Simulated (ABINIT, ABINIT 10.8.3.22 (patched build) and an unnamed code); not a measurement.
# Do two plane-wave codes agree on LiBr (Fm-3m)?

At matched settings, how closely do two programs agree for LiBr (Fm-3m)?

Calculated with ABINIT 10.8.3.22 (patched build) and the unnamed code; PBE and many-body steps on it, plane waves.

## Step 1: The starting structure

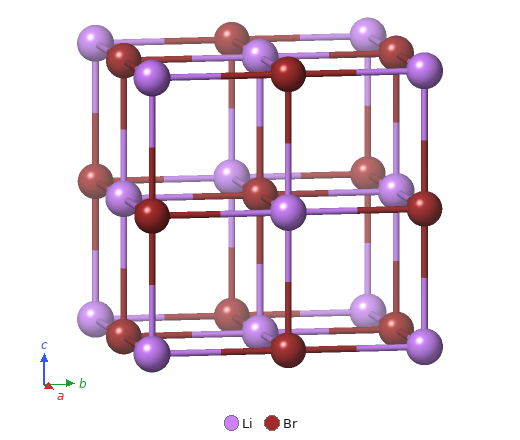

Start, viewed slightly off an axis; lithium purple, bromine red. This picture shows the conventional cell, with its axes. Some periodic images of atoms are drawn too.

The cell and positions come from the Crystallography Open Database and are kept as given unless a step says otherwise.

## Step 2: Empty states on the mesh, 4×4×4 mesh, 141 bands

This step: ABINIT 10.8.3.22 (patched build); DFT, PBE, plane waves, norm-conserving pseudopotentials.

The sums over transitions need many empty states on a uniform mesh; this step solves for them.

File run.abi:

```
acell 3*1.0 Angstrom
rprim 
  0.000000000000 2.750650000000 2.750650000000
  2.750650000000 0.000000000000 2.750650000000
  2.750650000000 2.750650000000 0.000000000000
ntypat 2
znucl 3 35
natom 2
typat 1 2
xred 
  0.000000000000 0.000000000000 0.000000000000
  0.500000000000 0.500000000000 0.500000000000
pp_dirpath "pseudos"
pseudos "Li.upf, Br.upf"
ecut 33
ngkpt 4 4 4
nshiftk 1
shiftk 0 0 0
kptopt 1
chksymbreak 0
iscf -2
irdden 1
istwfk *1
nband 141
nbdbuf 12
tolwfr 1e-09
nstep 60
prtvol 0
indata_prefix "in"
outdata_prefix "out"
tmpdata_prefix "tmp"
```

Command:

```bash
> abinit run.abi > log
```

Numbers of over 12 decimals in the logs are rounded to 6 here.

The log of the run:

```text
.Version 10.8.3.22 of ABINIT. v10.8.2 released Aug 2026.

 Symmetries : space group Fm -3 m (#225); Bravais cF (face-center cubic)
[... echo of the input left out ...]
== DATASET  1 ==================================================================
-   mpi_nproc: 1, omp_nthreads: -1 (-1 if OMP is not activated)

--- !DatasetInfo
iteration_state: {dtset: 1, }
dimensions: {natom: 2, nkpt: 8, mband: 141, nsppol: 1, nspinor: 1, nspden: 1, mpw: 2637, }
cutoff_energies: {ecut:  33.0, pawecutdg:  -1.0, }
[...]
4.02795    4.15961    4.15961    4.15961    4.17309    4.17309    4.17309    4.17713
   4.17713    4.17713    4.18165    4.18165    4.18749    4.18749    4.19588    4.19588
   4.19588    4.32780    4.32780    4.40551    4.40551
 prteigrs : prtvol=0 or 1, do not print more k-points.

== END DATASET(S) ==============================================================
================================================================================

 -outvars: echo values of variables after computation  --------
            nband         141
             nkpt           8
          spgroup         225
 [... the other variables as echoed above ...]

 Calculation completed.
```

The job ended after 2.2 min (1 MPI rank of Arm Neoverse V1, shared host; peak memory 0.1 GiB).

This step gave:

* gap: 4.938 eV
* k of the valence top: 0, 0, 0
* k of the conduction bottom: 0, 0, 0
* least direct gap: 4.938 eV
* k points computed: 8
* lowest point of the top converged band, above the valence top: 112.4290 eV

On this mesh the gap is 4.938 eV.

The density comes from a self-consistent run that is not shown.

## Step 3: Screening, 4×4×4 mesh, 55 bands, screening to 141.5 eV

The RPA dielectric matrix is built and inverted for each q.

This step: RPA screening on PBE, plane waves, norm-conserving pseudopotentials.

Edit run.abi of step 2 so:

```diff
@@ -20,10 +20,11 @@
 chksymbreak 0
-iscf -2
-irdden 1
 istwfk *1
-nband 141
-nbdbuf 12
-tolwfr 1e-09
-nstep 60
-prtvol 0
+occopt 1
+irdwfk 1
+optdriver 3
+nband 55
+ecuteps 5.2
+inclvkb 2
+awtr 1
+symchi 1
 indata_prefix "in"
```

Command:

```bash
> abinit run.abi > log
```

The log of the run:

```text
.Version 10.8.3.22 of ABINIT. v10.8.2 released Aug 2026.

 Symmetries : space group Fm -3 m (#225); Bravais cF (face-center cubic)
[... echo of the input left out ...]
== DATASET  1 ==================================================================
-   mpi_nproc: 1, omp_nthreads: -1 (-1 if OMP is not activated)

--- !DatasetInfo
iteration_state: {dtset: 1, }
dimensions: {natom: 2, nkpt: 8, mband: 55, nsppol: 1, nspinor: 1, nspden: 1, mpw: 2637, }
cutoff_energies: {ecut:  33.0, pawecutdg:  -1.0, }
electrons: {nelect:   1.00000000E+01, charge:   0.00000000E+00, occopt:   1.00000000E+00, tsmear:   1.00000000E-02, }

 SCREENING: Calculation of the susceptibility and dielectric matrices

 Based on a program developped by R.W. Godby, V. Olevano, G. Onida, and L. Reining.
 Incorporated in ABINIT by V. Olevano, G.-M. Rignanese, and M. Torrent.
.Using double precision arithmetic ; gwpc =  8

[... cell and pseudopotentials left out ...]
--------------------------------------------------------------------------------

 ==== K-mesh for the wavefunctions ====
 Number of points in the irreducible wedge :     8
[... list of points left out ...]
 Together with 48 symmetry operations and time-reversal symmetry
 yields    64 points in the full Brillouin Zone.

 ==== Q-mesh for the screening function ====
 Number of points in the irreducible wedge :     8
[... list of points left out ...]
 Together with 48 symmetry operations and time-reversal symmetry
 yields    64 points in the full Brillouin Zone.

 setmesh: FFT mesh size selected  =    27x   27x   27
          total number of points  =        19683

 vcoul_init : cutoff-mode = AUXILIARY_FUNCTION
 q-points for optical limit:   1
     1)      0.000010    0.000020    0.000030

- screening: taking advantage of time-reversal symmetry
- Maximum band index for partially occupied states nbvw = 5
- Remaining bands to be divided among processors   nbcw = 50
- Number of bands treated by each node ~50

 Number of electrons calculated from density =   10.0000; Expected =   10.0000
 average of density, n =  0.035601
 r_s =    1.8857
 omega_plasma =   18.2008 [eV]

 calculating chi0 at frequencies [eV] :
  1    0.000000E+00    0.000000E+00
  2    0.000000E+00    1.820075E+01

--------------------------------------------------------------------------------
  q-point number  1        q = ( 0.000000, 0.000000, 0.000000) [r.l.u.]
--------------------------------------------------------------------------------
[... chi0 elements left out ...]
 For q-point:  0.000010 0.000020 0.000030
  dielectric constant =   3.3201
  dielectric constant without local fields =   3.9314

  Average fulfillment of the sum rule on Im[epsilon] for q-point    1 :     74.72  [%]
[... wings left out ...]
  q-point number  2        q = ( 0.250000, 0.000000, 0.000000) [r.l.u.]
--------------------------------------------------------------------------------
[... chi0 elements left out ...]
  Average fulfillment of the sum rule on Im[epsilon] for q-point    2 :     87.58  [%]

 [... 6 further q-points ...]
```

The job ended after 23 s (1 MPI rank; peak memory 0.22 GiB).

This step gave:

```yaml
eps_infinity_with_local_fields_on_this_mesh_along_the_program_s_q_direction: 3.320
the_same_without_local_fields: 3.931
plasma_frequency: 18.20 eV
plane_waves_in_the_screening_matrix: 169
```

Local fields lower ε∞ by 16 %. On a Γ-centred mesh this coarse the value itself is usually too large, while a short band sum pulls it down.

## Step 4: ABINIT, norm-conserving, Godby-Needs plasmon pole

The self-energy is evaluated for the states that the input lists, and the levels follow from it, in one-shot runs by the linearised quasiparticle equation.

This step: G0W0 on PBE, plane waves, norm-conserving pseudopotentials.

Edit run.abi of step 3 so:

```diff
@@ -23,8 +23,15 @@
 irdwfk 1
-optdriver 3
+optdriver 4
 nband 55
+gwcalctyp 0
+ecutsigx 33
+symsigma 1
+nkptgw 1
+kptgw 
+  0.0000000000 0.0000000000 0.0000000000
+bdgw 
+  3 9
 ecuteps 5.2
-inclvkb 2
-awtr 1
-symchi 1
+irdscr 1
+ppmodel 1
 indata_prefix "in"
```

Command:

```bash
> abinit run.abi > log
```

The log of the run:

```text
.Version 10.8.3.22 of ABINIT. v10.8.2 released Aug 2026.

 Symmetries : space group Fm -3 m (#225); Bravais cF (face-center cubic)
[... echo of the input left out ...]
== DATASET  1 ==================================================================
-   mpi_nproc: 1, omp_nthreads: -1 (-1 if OMP is not activated)

--- !DatasetInfo
iteration_state: {dtset: 1, }
dimensions: {natom: 2, nkpt: 8, mband: 55, nsppol: 1, nspinor: 1, nspden: 1, mpw: 2637, }
cutoff_energies: {ecut:  33.0, pawecutdg:  -1.0, }
electrons: {nelect:   1.00000000E+01, charge:   0.00000000E+00, occopt:   1.00000000E+00, tsmear:   1.00000000E-02, }

 SIGMA: Calculation of the GW corrections

 Based on a program developped by R.W. Godby, V. Olevano, G. Onida, and L. Reining.
 Incorporated in ABINIT by V. Olevano, G.-M. Rignanese, and M. Torrent.
.Using double precision arithmetic ; gwpc =  8

[... cell and pseudopotentials left out ...]
--------------------------------------------------------------------------------

 ==== K-mesh for the wavefunctions ====
 Number of points in the irreducible wedge :     8
[... list of points left out ...]
 Together with 48 symmetry operations and time-reversal symmetry
 yields    64 points in the full Brillouin Zone.

 ==== Q-mesh for screening function ====
 Number of points in the irreducible wedge :     8
[... list of points left out ...]
 Together with 48 symmetry operations and time-reversal symmetry
 yields    64 points in the full Brillouin Zone.

 vcoul_init : cutoff-mode = AUXILIARY_FUNCTION
 q-points for optical limit:   1
     1)      0.000010    0.000020    0.000030
 setmesh: FFT mesh size selected  =    40x   40x   40
          total number of points  =        64000

 Number of electrons calculated from density =   10.0000; Expected =   10.0000
 average of density, n =  0.035601
 r_s =    1.8857
 omega_plasma =   18.2008 [eV]

 === KS Band Gaps ===
  >>>> For spin  1
   Minimum direct gap =   4.9381 [eV], located at k-point      :   0.0000  0.0000  0.0000
   Fundamental gap    =   4.9381 [eV], Top of valence bands at :   0.0000  0.0000  0.0000
                                       Bottom of conduction at :   0.0000  0.0000  0.0000
 SIGMA fundamental parameters:
 PLASMON POLE MODEL  1
 number of plane-waves for SigmaX                 2637
 number of plane-waves for SigmaC and W            169
 number of plane-waves for wavefunctions          2637
 number of bands                                    55
 number of independent spin polarizations            1
 number of spinorial components                      1
 number of k-points in IBZ                           8
 number of q-points in IBZ                           8
 number of symmetry operations                      48
 number of k-points in BZ                           64
 number of q-points in BZ                           64
 number of frequencies for dSigma/dE                 9
 frequency step for dSigma/dE [eV]                0.25
 number of omega for Sigma on real axis              0
 max omega for Sigma on real axis  [eV]           0.00
 zcut for avoiding poles [eV]                     0.10

 EPSILON^-1 parameters (SCR file):
 dimension of the eps^-1 matrix on file            169
 dimension of the eps^-1 matrix used               169
 number of plane-waves for wavefunctions          2637
 number of bands                                    55
 number of q-points in IBZ                           8
 number of frequencies                               2
 number of real frequencies                          1
 number of imag frequencies                          1

 matrix elements of self-energy operator (all in [eV])

 Perturbative Calculation

--- !SelfEnergy_ee
iteration_state: {dtset: 1, }
kpoint     : [   0.000,    0.000,    0.000, ]
spin       : 1
KS_gap     :    4.938
QP_gap     :    6.946
Delta_QP_KS:    2.008
data: !SigmaeeData |
     Band     E0 <VxcDFT>   SigX SigC(E0)      Z dSigC/dE  Sig(E)    E-E0       E
        3   0.621 -13.199 -16.749   2.044   0.808  -0.237 -14.416  -1.217  -0.596
        4   0.621 -13.199 -16.749   2.044   0.808  -0.237 -14.416  -1.217  -0.596
        5   0.621 -13.199 -16.749   2.044   0.808  -0.237 -14.416  -1.217  -0.596
        6   5.559  -8.498  -4.276  -3.281   0.841  -0.189  -7.707   0.791   6.350
        7  11.140  -8.410  -3.721  -3.527   0.835  -0.198  -7.440   0.971  12.111
        8  11.140  -8.410  -3.721  -3.527   0.835  -0.198  -7.440   0.971  12.111
        9  11.140  -8.410  -3.721  -3.527   0.835  -0.198  -7.440   0.971  12.111

== END DATASET(S) ==============================================================
================================================================================

 -outvars: echo values of variables after computation  --------
           etotal      0.0000000000E+00
            nband          55
             nkpt           8
          spgroup         225
 [... the other variables as echoed above ...]

 Calculation completed.
```

Run time: 7.4 s. Hardware: 1 MPI rank; peak memory 0.23 GiB.

Numbers from this step:

| Item | Value |
| --- | --- |
| G0W0 gap on the points computed | 6.946 eV |
| starting gap on the mesh | 4.938 eV |
| k of the valence top | 0, 0, 0 |
| k of the conduction bottom | 0, 0, 0 |
| Z at the valence top | 0.808 |
| Z at the conduction bottom | 0.841 |
| least direct G0W0 gap on the computed points | 6.946 eV |

The gap on the mesh goes from 4.94 eV to 6.95 eV, a correction of +2.01 eV.

## Step 5: Screening, 4×4×4 mesh, 55 bands, screening to 141.5 eV

This step: RPA screening on PBE, plane waves, norm-conserving pseudopotentials.

Edit run.abi of step 4 so:

```diff
@@ -23,15 +23,14 @@
 irdwfk 1
-optdriver 4
+optdriver 3
 nband 55
-gwcalctyp 0
-ecutsigx 33
-symsigma 1
-nkptgw 1
-kptgw 
-  0.0000000000 0.0000000000 0.0000000000
-bdgw 
-  3 9
 ecuteps 5.2
-irdscr 1
-ppmodel 1
+inclvkb 2
+awtr 1
+symchi 1
+gwcalctyp 2
+nfreqre 16
+freqremax 40 eV
+nfreqim 8
+spmeth 1
+nomegasf 120
 indata_prefix "in"
```

Command:

```bash
> abinit run.abi > log
```

The log of the run:

```text
.Version 10.8.3.22 of ABINIT. v10.8.2 released Aug 2026.

 Symmetries : space group Fm -3 m (#225); Bravais cF (face-center cubic)
[... echo of the input left out ...]
== DATASET  1 ==================================================================
-   mpi_nproc: 1, omp_nthreads: -1 (-1 if OMP is not activated)

--- !DatasetInfo
iteration_state: {dtset: 1, }
dimensions: {natom: 2, nkpt: 8, mband: 55, nsppol: 1, nspinor: 1, nspden: 1, mpw: 2637, }
cutoff_energies: {ecut:  33.0, pawecutdg:  -1.0, }
electrons: {nelect:   1.00000000E+01, charge:   0.00000000E+00, occopt:   1.00000000E+00, tsmear:   1.00000000E-02, }

 SCREENING: Calculation of the susceptibility and dielectric matrices

 Based on a program developped by R.W. Godby, V. Olevano, G. Onida, and L. Reining.
 Incorporated in ABINIT by V. Olevano, G.-M. Rignanese, and M. Torrent.
.Using double precision arithmetic ; gwpc =  8

[... cell and pseudopotentials left out ...]
--------------------------------------------------------------------------------

 ==== K-mesh for the wavefunctions ====
 Number of points in the irreducible wedge :     8
[... list of points left out ...]
 Together with 48 symmetry operations and time-reversal symmetry
 yields    64 points in the full Brillouin Zone.

 ==== Q-mesh for the screening function ====
 Number of points in the irreducible wedge :     8
[... list of points left out ...]
 Together with 48 symmetry operations and time-reversal symmetry
 yields    64 points in the full Brillouin Zone.

 setmesh: FFT mesh size selected  =    27x   27x   27
          total number of points  =        19683

 vcoul_init : cutoff-mode = AUXILIARY_FUNCTION
 q-points for optical limit:   1
     1)      0.000010    0.000020    0.000030

- screening: taking advantage of time-reversal symmetry
- Maximum band index for partially occupied states nbvw = 5
- Remaining bands to be divided among processors   nbcw = 50
- Number of bands treated by each node ~50

 Number of electrons calculated from density =   10.0000; Expected =   10.0000
 average of density, n =  0.035601
 r_s =    1.8857
 omega_plasma =   18.2008 [eV]

 calculating chi0 at frequencies [eV] :
  1    0.000000E+00    0.000000E+00
  2    2.666667E+00    0.000000E+00
  3    5.333333E+00    0.000000E+00
[...]
23    0.000000E+00    4.635414E+01
 24    0.000000E+00    6.526714E+01

--------------------------------------------------------------------------------
  q-point number  1        q = ( 0.000000, 0.000000, 0.000000) [r.l.u.]
--------------------------------------------------------------------------------
[... chi0 elements left out ...]
  [... further frequencies ...]

 No. of calculated frequencies >  15, stop printing
 For q-point:  0.000010 0.000020 0.000030
  dielectric constant =   3.3288
  dielectric constant without local fields =   3.9431

  Average fulfillment of the sum rule on Im[epsilon] for q-point    1 :     74.73  [%]
[... wings left out ...]
  q-point number  2        q = ( 0.250000, 0.000000, 0.000000) [r.l.u.]
--------------------------------------------------------------------------------
[... chi0 elements left out ...]
  [... further frequencies ...]

 No. of calculated frequencies >  15, stop printing
  Average fulfillment of the sum rule on Im[epsilon] for q-point    2 :     87.58  [%]

 [... 6 further q-points ...]
```

The job ended after 38 s (1 MPI rank; peak memory 0.28 GiB).

This step gave:

```yaml
eps_infinity_with_local_fields_on_this_mesh_along_the_program_s_q_direction: 3.329
the_same_without_local_fields: 3.943
plasma_frequency: 18.20 eV
plane_waves_in_the_screening_matrix: 169
```

[end of part 1 of 2]

[Paths, hosts, dates, memory and timing lines, banners, echoed tables and standing remarks are left out of the program output.]

[Logs are printed without paths, hosts, clocks, repeated set-up lines and the standing remarks that a program may print on its own settings, such as how far it seeks lower states.]

[Runs of the session that timed out or met a known fault of the program may be left out.]

[Hosts, paths, dates, database ids (printed as entryN), source tags and the programs' standing remarks are cut or masked in the printed files.]

[G0W0 gaps are taken among the corrected bands and points alone; a level outside them can change the order at an edge.]

[Where the unnamed code stands beside ABINIT at settings called matched, ABINIT's density can come from a denser mesh and the files from another edition; pairs whose starting gaps differed by over 0.03 eV were left out, so agreement reads better than it is.]
